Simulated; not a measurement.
# Real and imaginary parts of ε for AgI

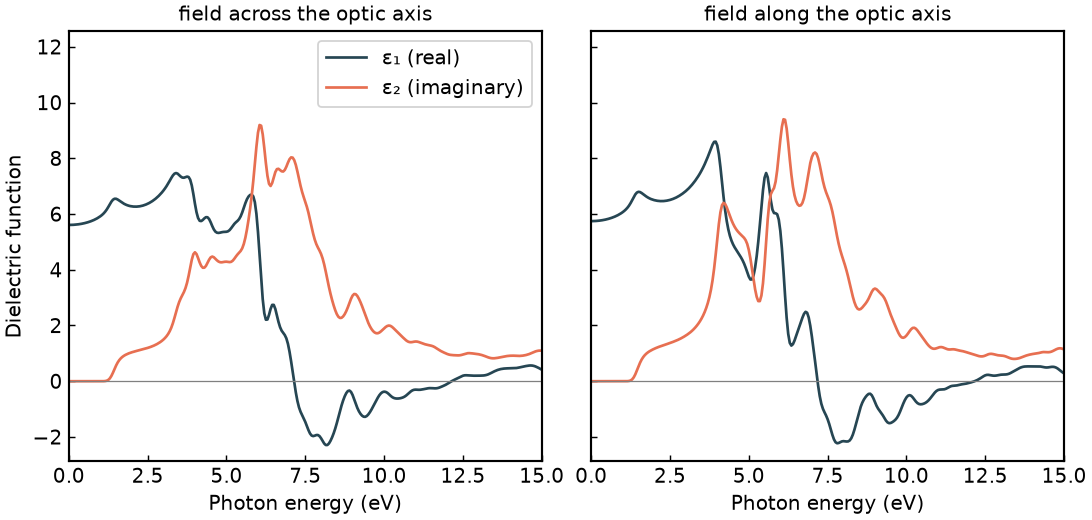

AgI in the hexagonal space group P6₃mc; a = 4.590 Å and c = 7.520 Å. The program computed the response with PBE, from independent transitions between the bands, on a mesh of 6 × 6 × 3 k-points, with Gaussian lines of 0.25 eV full width.

With the ions held still, the dielectric constant at zero frequency is 5.61 with the field across the optic axis; its root, 2.37, is the refractive index between the lattice vibrations and the gap. ε₂ is largest at 6.0 eV, where it reaches 9.20, with further clear peaks at 4.0, 7.1 and 9.1 eV. ε₁ is negative from 7.1 to 12.1 eV; at normal incidence a surface reflects 18 to 45 % of that light. With the field along the optic axis, ε₁ starts from 5.75 (an index of 2.40). ε₂ is largest at 6.1 eV, where it reaches 9.40, with further clear peaks at 4.2, 7.1 and 9.0 eV. ε₁ is negative from 7.2 to 12.2 eV; at normal incidence a surface reflects 17 to 44 % of that light. The smallest vertical gap on the mesh is 1.38 eV.

Weak waves in the curves can still stem from the k-mesh. The attraction between electron and hole is left out; it would move strength to lower energies. Local fields are left out too. Two errors of the gap work against each other: PBE as a rule makes it too small, and leaving out spin–orbit coupling, which is sizeable for I, as a rule makes it too large.

The run (SCF and optical response, PBE, AgI, 4 atoms, k-mesh 6×6×3, cutoff 420 eV, dense mesh 6×6×3) took 59 s on 4 threads of Arm Neoverse V2, shared host.
